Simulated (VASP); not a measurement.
**Sn4Pd with PBE + D3(BJ): from relaxation to properties**

How well does PBE + D3(BJ) reproduce what experiment finds for Sn4Pd? The cell is relaxed first, and properties follow on it. The steps: first try, relaxing cell and atoms (PBE + D3(BJ)), density, ELF and potential (PBE + D3(BJ)), bands along the symmetry lines (PBE + D3(BJ)), density of states (PBE + D3(BJ)), vibrations at Γ (PBE + D3(BJ)), core levels (PBE + D3(BJ)) and band structure (PBE + D3(BJ) + SOC). The start is a cell from a database of measured crystal structures.

Main program and level: VASP 6.6.1; PBE with D3(BJ); plane waves and PAW (Sn_d, Pd), in the first sound run; inputs show where later runs differ.

The experiments to compare with:

For PdSn4, orthorhombic Aea2 (crushed self-flux grown crystal), “Weak Antilocalization and topological edge states in PdSn4” (2023, arxiv:2303.14912) gives, by powder XRD, Rietveld refinement: lattice constant a (a in Aea2 setting) 6.393 ± 0.007 Å [Poor Rietveld fit (Rwp 21.6); space group differs from the reported Ccce, whose …]; lattice constant b (b in Aea2 setting) 6.434 ± 0.007 Å [Poor Rietveld fit (Rwp 21.6); space group differs from the reported Ccce, whose …]; lattice constant c (c in Aea2 setting (growth axis)) 11.449 ± 0.001 Å [Poor Rietveld fit (Rwp 21.6); space group differs from the reported Ccce, where the long …].

## (1) The starting structure

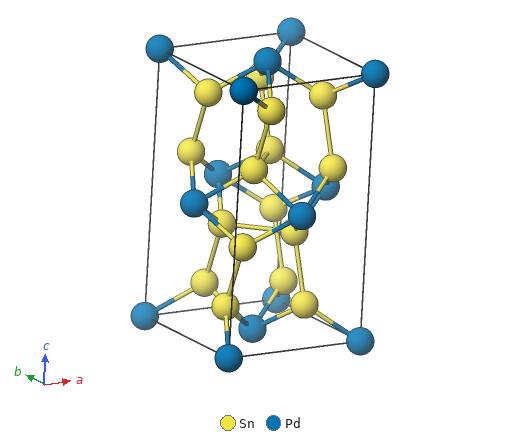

Start, viewed from a free direction; tin yellow, palladium blue. This picture shows the conventional cell, with its axes. Some periodic images of atoms are drawn too.

## (2) First try

This run is made with a changed input; what comes of it follows.

INCAR

```
SYSTEM = Sn4Pd
PREC = Accurate
ENCUT = 45
EDIFF = 1E-06
NELM = 70
ISMEAR = 1
SIGMA = 0.2
LREAL = .FALSE.
ALGO = Normal
GGA = PE
IVDW = 12
NBANDS = 81
LASPH = .TRUE.
LORBIT = 11
LWAVE = .FALSE.
LCHARG = .FALSE.
KPAR = 4
NCORE = 2
IBRION = 2
NSW = 30
ISIF = 3
EDIFFG = -0.01
```

POSCAR

```
Sn4Pd
1.0
    6.3888000000      0.0000000000      0.0000000000
    0.0000000000      3.2207500000      5.7231000000
    0.0000000000     -3.2207500000      5.7231000000
Sn Pd
8 2
Direct
    0.1702000000      0.4592000000      0.8030000000
    0.8298000000      0.8030000000      0.4592000000
    0.3298000000      0.9592000000      0.3030000000
    0.6702000000      0.3030000000      0.9592000000
    0.3303000000      0.0438000000      0.7114000000
    0.6697000000      0.7114000000      0.0438000000
    0.1697000000      0.5438000000      0.2114000000
    0.8303000000      0.2114000000      0.5438000000
    0.0000000000      0.0000000000      0.0000000000
    0.5000000000      0.5000000000      0.5000000000
```

KPOINTS

```
Automatic mesh
0
Gamma
3 4 4
0 0 0
```

The projector-augmented-wave data sets are Sn_d and Pd (PBE family, release 64).

Run with:

```sh
$ mpirun -np 8 vasp_std
```

The program printed:

```text
[banner, memory and clock lines left out]
running    8 mpi-ranks, on    1 nodes
[...]
LDA part: xc-table for (Slater+PW92), standard interpolation
 POSCAR, INCAR and KPOINTS ok, starting setup
[...]
entering main loop
       N       E                     dE             d eps       ncg     rms          rms(c)
DAV:   1     0.168682321069E+04    0.16868E+04   -0.50458E+03  2348   0.167E+02
DAV:   2     0.159091677404E+04   -0.95906E+02   -0.92433E+02  2509   0.553E+01
DAV:   3     0.158861437805E+04   -0.23024E+01   -0.22801E+01  2576   0.814E+00
DAV:   4     0.158860148444E+04   -0.12894E-01   -0.12868E-01  2472   0.370E-01
[...]
DAV:  15     0.479376227620E+04    0.41882E-04   -0.30780E-05  2568   0.156E-02    0.369E-02
DAV:  16     0.479376228030E+04    0.41037E-05   -0.31166E-06  1928   0.557E-03    0.147E-02
DAV:  17     0.479376228049E+04    0.18915E-06   -0.28297E-07  1352   0.141E-03
   1 F= 0.47893596E+04 E0= 0.47893679E+04  d E =0.478936E+04
[...]
|                                                                             |
|     EEEEEEE  RRRRRR   RRRRRR   OOOOOOO  RRRRRR      ###     ###     ###     |
|     E        R     R  R     R  O     O  R     R     ###     ###     ###     |
|     E        R     R  R     R  O     O  R     R     ###     ###     ###     |
|     EEEEE    RRRRRR   RRRRRR   O     O  RRRRRR       #       #       #      |
|     E        R   R    R   R    O     O  R   R                               |
|     E        R    R   R    R   O     O  R    R      ###     ###     ###     |
|     EEEEEEE  R     R  R     R  OOOOOOO  R     R     ###     ###     ###     |
|                                                                             |
|     Orbital orthonormalization failed in the inversion of matrix            |
|     LAPACK: Routine ZPOTRF failed! kpoint: 1 spin: 1                        |
|                                                                             |
|     Possible solutions for this issue are:                                  |
|     - Please check whether the atoms are too close to each other.           |
|     - Decreasing POTIM might help during relaxations or MDs.                |
|     - Deleting CHGCAR or WAVECAR if incompatible with the structure.        |
|     - Try calculating without symmetrizing (ISYM = 0 or ISYM = -1).         |
|     - As last resort: using a different PAW for some of the atoms.          |
|                                                                             |
|       ---->  I REFUSE TO CONTINUE WITH THIS SICK JOB ... BYE!!! <----       |
|                                                                             |

1
1
1
1
1
1
1
1
```

Elapsed: 9.4 s, on 8 MPI ranks of Intel Xeon 6975P-C (Granite Rapids), shared host.

The logs omit lines about the potential files and the build; timing stands in the text.

The run ended with an error.

VASP's message: “Orbital orthonormalization failed in the inversion of matrix LAPACK: Routine ZPOTRF failed! kpoint: 1 spin: 1”. No number of this run is used.

The fault in the input: cutoff typed in rydberg (ENCUT = 45). ENCUT is in eV: 1 Ry is 13.6 eV.

## (3) Relaxing cell and atoms (PBE + D3(BJ))

Properties are meant for the cell that this level of theory prefers, so cell and atoms are relaxed first (ISIF = 3) until forces and stress are small; EDIFFG sets the threshold.

Edit INCAR of step 2 so:

```diff
@@ -2,5 +2,5 @@
 PREC = Accurate
-ENCUT = 45
+ENCUT = 400
 EDIFF = 1E-06
-NELM = 70
+NELM = 100
 ISMEAR = 1
@@ -19,3 +19,3 @@
 IBRION = 2
-NSW = 30
+NSW = 60
 ISIF = 3
```

POSCAR is that of step 2.

KPOINTS is that of step 2.

Run with:

```sh
$ mpirun -np 8 vasp_std
```

The program printed:

```text
[... set-up lines as in an earlier step ...]
 entering main loop
       N       E                     dE             d eps       ncg     rms          rms(c)
DAV:   1     0.160323646324E+04    0.16032E+04   -0.51138E+04  2444   0.225E+03
DAV:   2     0.251223389290E+03   -0.13520E+04   -0.13141E+04  2268   0.694E+02
DAV:   3    -0.227213568607E+02   -0.27394E+03   -0.26386E+03  2376   0.232E+02
DAV:   4    -0.433897117131E+02   -0.20668E+02   -0.20205E+02  2631   0.684E+01
DAV:   5    -0.440384475633E+02   -0.64874E+00   -0.64717E+00  2584   0.126E+01    0.936E+00
DAV:   6    -0.436468502704E+02    0.39160E+00   -0.16112E+00  2912   0.665E+00    0.458E+00
DAV:   7    -0.435294574341E+02    0.11739E+00   -0.48676E-01  2592   0.473E+00    0.286E+00
DAV:   8    -0.434744904910E+02    0.54967E-01   -0.20518E-01  2480   0.231E+00    0.397E-01
DAV:   9    -0.434735426770E+02    0.94781E-03   -0.26801E-02  2952   0.105E+00    0.265E-01
DAV:  10    -0.434732143460E+02    0.32833E-03   -0.51026E-03  2944   0.593E-01    0.501E-02
DAV:  11    -0.434732033610E+02    0.10985E-04   -0.44189E-04  3056   0.181E-01    0.350E-02
DAV:  12    -0.434732038532E+02   -0.49220E-06   -0.58780E-05  2712   0.547E-02    0.102E-02
DAV:  13    -0.434732064540E+02   -0.26008E-05   -0.10488E-05  2520   0.249E-02    0.549E-03
DAV:  14    -0.434732045859E+02    0.18681E-05   -0.14546E-06  1576   0.790E-03    0.163E-03
DAV:  15    -0.434732042502E+02    0.33566E-06   -0.34167E-07  1376   0.421E-03
   1 F= -.47875910E+02 E0= -.47876951E+02  d E =-.478759E+02
 curvature:   0.00 expect dE= 0.000E+00 dE for cont linesearch  0.000E+00
 trial: gam= 0.00000 g(F)=  0.126E-01 g(S)=  0.378E-01 ort = 0.000E+00 (trialstep = 0.100E+01)
 search vector abs. value=  0.504E-01
 bond charge predicted
       N       E                     dE             d eps       ncg     rms          rms(c)
DAV:   1    -0.441455086692E+02   -0.67230E+00   -0.16088E+01  2748   0.291E+01    0.469E+00
DAV:   2    -0.437242933455E+02    0.42122E+00   -0.18692E+00  2587   0.106E+01    0.242E+00
DAV:   3    -0.436165550894E+02    0.10774E+00   -0.29832E-01  2570   0.395E+00    0.117E+00
DAV:   4    -0.435771526638E+02    0.39402E-01   -0.10624E-01  2812   0.232E+00    0.283E-01
DAV:   5    -0.435759834712E+02    0.11692E-02   -0.16295E-02  2471   0.793E-01    0.149E-01
DAV:   6    -0.435756128609E+02    0.37061E-03   -0.12133E-03  2575   0.193E-01    0.618E-02
DAV:   7    -0.435755856904E+02    0.27170E-04   -0.17785E-04  2629   0.662E-02    0.251E-02
DAV:   8    -0.435755816223E+02    0.40681E-05   -0.25472E-05  2624   0.435E-02    0.583E-03
DAV:   9    -0.435755828673E+02   -0.12450E-05   -0.49524E-06  1901   0.176E-02    0.249E-03
DAV:  10    -0.435755828385E+02    0.28751E-07   -0.46243E-07  1311   0.707E-03
   2 F= -.47895830E+02 E0= -.47896739E+02  d E =-.199199E-01
[... from here on, the cycles between the ionic steps are left out ...]
   3 F= -.47896636E+02 E0= -.47897497E+02  d E =-.207260E-01
   4 F= -.47905501E+02 E0= -.47906945E+02  d E =-.886498E-02
   5 F= -.47907063E+02 E0= -.47909023E+02  d E =-.104274E-01
   6 F= -.47909580E+02 E0= -.47911455E+02  d E =-.251727E-02
   7 F= -.47910195E+02 E0= -.47911999E+02  d E =-.313150E-02
   8 F= -.47910940E+02 E0= -.47912651E+02  d E =-.745653E-03
   9 F= -.47911338E+02 E0= -.47912945E+02  d E =-.114323E-02
  10 F= -.47911382E+02 E0= -.47912942E+02  d E =-.118745E-02
  11 F= -.47911686E+02 E0= -.47913232E+02  d E =-.303615E-03
  12 F= -.47911694E+02 E0= -.47913243E+02  d E =-.311669E-03
 curvature:  -1.03 expect dE=-0.181E-03 dE for cont linesearch -0.636E-08
 trial: gam= 0.36656 g(F)=  0.339E-04 g(S)=  0.142E-03 ort =-0.265E-05 (trialstep = 0.118E+01)
 search vector abs. value=  0.326E-03
 bond charge predicted
       N       E                     dE             d eps       ncg     rms          rms(c)
DAV:   1    -0.435427343696E+02   -0.22994E-02   -0.95019E-02  2790   0.120E+00    0.165E-01
DAV:   2    -0.435425396932E+02    0.19468E-03   -0.43203E-03  3004   0.507E-01    0.929E-02
DAV:   3    -0.435423560953E+02    0.18360E-03   -0.44538E-04  2885   0.163E-01    0.533E-02
DAV:   4    -0.435422843906E+02    0.71705E-04   -0.18683E-04  2622   0.936E-02    0.142E-02
DAV:   5    -0.435422833259E+02    0.10647E-05   -0.68898E-05  2520   0.537E-02    0.679E-03
DAV:   6    -0.435422822279E+02    0.10980E-05   -0.24190E-06  1649   0.136E-02    0.347E-03
DAV:   7    -0.435422817713E+02    0.45658E-06   -0.57775E-07  1289   0.104E-02
  13 F= -.47911816E+02 E0= -.47913376E+02  d E =-.122068E-03
 trial-energy change:   -0.000122  1 .order   -0.000128   -0.000207   -0.000050
 step:   1.7624(harm=  1.5587)  dis= 0.00181  next Energy=   -47.911827 (dE=-0.134E-03)
 reached required accuracy - stopping structural energy minimisation
```

Elapsed: 2.1 min, on 8 MPI ranks; peak memory 2.2 GiB.

OUTCAR, selected parts (step 3):

```text
ion  position               nearest neighbor table
   1  0.170  0.459  0.803-   9 2.81  10 2.81   7 3.01   2 3.10   5 3.25   4 3.35   4 3.35   3 3.38
                             3 3.38   8 3.62   7 3.63   5 3.71
   2  0.830  0.803  0.459-   9 2.81  10 2.81   8 3.01   1 3.10   6 3.25   3 3.35   3 3.35   4 3.38
                             4 3.38   7 3.62   8 3.63   6 3.71
   3  0.330  0.959  0.303-  10 2.81   9 2.81   5 3.01   4 3.10   7 3.25   2 3.35   2 3.35   1 3.38
                             1 3.38   6 3.62   5 3.63   7 3.71
   4  0.670  0.303  0.959-  10 2.81   9 2.81   6 3.01   3 3.10   8 3.25   1 3.35   1 3.35   2 3.38
                             2 3.38   5 3.62   6 3.63   8 3.71
   5  0.330  0.044  0.711-   9 2.75  10 2.79   3 3.01   6 3.05   1 3.25   8 3.37   8 3.37   7 3.38
                             7 3.38   4 3.62   3 3.63   1 3.71
   6  0.670  0.711  0.044-   9 2.75  10 2.79   4 3.01   5 3.05   2 3.25   7 3.37   7 3.37   8 3.38
                             8 3.38   3 3.62   4 3.63   2 3.71
   7  0.170  0.544  0.211-  10 2.75   9 2.79   1 3.01   8 3.05   3 3.25   6 3.37   6 3.37   5 3.38
                             5 3.38   2 3.62   1 3.63   3 3.71
   8  0.830  0.211  0.544-  10 2.75   9 2.79   2 3.01   7 3.05   4 3.25   5 3.37   5 3.37   6 3.38
                             6 3.38   1 3.62   2 3.63   4 3.71
   9  0.000  0.000  0.000-   5 2.75   6 2.75   7 2.79   8 2.79   1 2.81   2 2.81   3 2.81   4 2.81

  LATTYP: Found a base centered orthorhombic cell.
 ALAT       =     6.4415000000
 B/A-ratio  =     1.7769463634
 C/A-ratio  =     0.9918186758

 Subroutine GETGRP returns: Found  4 space group operations
 (whereof  2 operations were pure point group operations)

The static configuration has the point symmetry C_2 .
 The point group associated with its full space group is C_2v.

 Found     14 irreducible k-points:

   k-points           NKPTS =     14   k-points in BZ     NKDIM =     14   number of bands    NBANDS=     81

   dimension x,y,z NGX =    42 NGY =   48 NGZ =   48
   dimension x,y,z NGXF=    84 NGYF=   96 NGZF=   96

   ENCUT  =  400.0 eV  29.40 Ry    5.42 a.u.  10.42 10.71 10.71*2*pi/ulx,y,z

   NELECT =     132.0000    total number of electrons

 k-points in reciprocal lattice and weights: Automatic mesh
   0.00000000  0.00000000  0.00000000       0.021
   0.33333333  0.00000000  0.00000000       0.042
   0.00000000  0.25000000  0.00000000       0.083
   0.33333333  0.25000000  0.00000000       0.167
   0.00000000  0.50000000  0.00000000       0.042
   0.33333333  0.50000000  0.00000000       0.083
   0.00000000  0.25000000  0.25000000       0.042
   0.33333333  0.25000000  0.25000000       0.083
   0.00000000  0.50000000  0.25000000       0.083
[...]
0.00000000  0.50000000  0.50000000       0.021
   0.33333333  0.50000000  0.50000000       0.042

 Edisp (eV)   -4.37126

 average (electrostatic) potential at core
       1 -98.2704       2 -98.2704       3 -98.2704       4 -98.2704       5 -98.2698
       6 -98.2698       7 -98.2698       8 -98.2698       9 -72.4435      10 -72.4435

 E-fermi :   8.8251

 k-point     1 :       0.0000    0.0000    0.0000
  band No.  band energies     occupation
    ...
     65       7.9541      2.00000
     66       8.3792      2.00711
     67       8.5976      2.06829
     68       8.6733      1.95766
     69       8.7679      1.46321
     70       9.0971     -0.06628
     71       9.7940     -0.00000
     72      12.0358     -0.00000
     73      12.4419     -0.00000
     74      13.2382      0.00000
    ...

 k-point     2 :       0.3333    0.0000    0.0000
  band No.  band energies     occupation
    ...
     61       6.0673      2.00000
     62       6.3360      2.00000
     63       6.3978      2.00000
     64       6.5497      2.00000
     65       6.7297      2.00000
     66       9.3465     -0.00142
     67       9.8690     -0.00000
     68      10.1535     -0.00000
     69      10.5048     -0.00000
     70      11.2366     -0.00000
    ...

 k-point     3 :       0.0000    0.2500    0.0000
  band No.  band energies     occupation
    ...
     63       6.7544      2.00000
     64       7.3220      2.00000
     65       7.5412      2.00000
     66       8.5594      2.06803
     67       8.8462      0.82278
     68       9.3530     -0.00122
     69       9.8822     -0.00000
     70       9.9816     -0.00000
     71      10.6386     -0.00000
     72      10.9533     -0.00000
    ...

 Edisp (eV)   -4.36953

  Total       0.01881     0.03772     0.02145     0.00000     0.00000     0.00000
  in kB       0.12696     0.25464     0.14480     0.00000     0.00000     0.00000
  external pressure =        0.18 kB  Pullay stress =        0.00 kB

  energy-cutoff  :      400.00
  volume of cell :      237.36
      direct lattice vectors                 reciprocal lattice vectors
     6.335141182  0.000000000  0.000000000     0.157849679  0.000000000  0.000000000
     0.000000000  3.237817623  5.785849882     0.000000000  0.154425004  0.086417728
     0.000000000 -3.237817623  5.785849882     0.000000000 -0.154425004  0.086417728

 POSITION                                       TOTAL-FORCE (eV/Angst)
 -----------------------------------------------------------------------------------
      1.07547     -1.10011      7.30696        -0.004909      0.006019      0.002045
      5.25968      1.10011      7.30696         0.004909     -0.006019      0.002045
      2.09211      2.13770      7.30696         0.004909      0.006019      0.002045
      4.24304     -2.13770      7.30696        -0.004909     -0.006019      0.002045
      2.09367     -2.13963      4.34605         0.002015     -0.002306     -0.004753
      4.24147      2.13963      4.34605        -0.002015      0.002306     -0.004753
      1.07390      1.09819      4.34605        -0.002015     -0.002306     -0.004753
      5.26124     -1.09819      4.34605         0.002015      0.002306     -0.004753
      0.00000      0.00000      0.03871        -0.000000      0.000000      0.005416
      3.16757      0.00000      5.82456        -0.000000      0.000000      0.005416
 -----------------------------------------------------------------------------------
    total drift:                                0.000000      0.000000     -0.001204

  FREE ENERGIE OF THE ION-ELECTRON SYSTEM (eV)
  ---------------------------------------------------
  free  energy   TOTEN  =       -47.9118158186 eV

  energy  without entropy=      -47.9164963495  energy(sigma->0) =      -47.91337600

 reached required accuracy - stopping structural energy minimisation

 total charge
# of ion       s       p       d       tot
------------------------------------------
    1        1.236   1.000   9.991  12.227
    2        1.236   1.000   9.991  12.227
    3        1.236   1.000   9.991  12.227
    4        1.236   1.000   9.991  12.227
    5        1.235   1.001   9.992  12.228
    6        1.235   1.001   9.992  12.228
    7        1.235   1.001   9.992  12.228
    8        1.235   1.001   9.992  12.228
    9        0.489   0.521   8.569   9.578
   10        0.489   0.521   8.569   9.578
--------------------------------------------------
tot         10.863   9.045  97.070 116.977

[... 3 further parts left out ...]
```

The k-mesh is coarse for a metal. Dispersion corrections of this kind ignore metallic screening and tend to overbind metals. The run keeps the 4 symmetry operations of its start, so it cannot find a distortion of lower symmetry.

(Part 1 of 5 ends here.)

[Lines on the potential files, build, host, timing and source positions are cut from VASP's logs without a mark.]

[Logs are printed without paths, hosts, clocks, repeated set-up lines and the standing remarks that a program may print on its own settings, such as how far it seeks lower states.]

[Hosts, paths, dates, database ids (printed as entryN), source tags and the programs' standing remarks are cut or masked in the printed files.]

[A measured line is paired with the nearest computed mode of its activity, which favours agreement.]

[In band tables of VASP the shares of atoms and orbitals are scaled to a sum of 1 inside the atoms' spheres.]
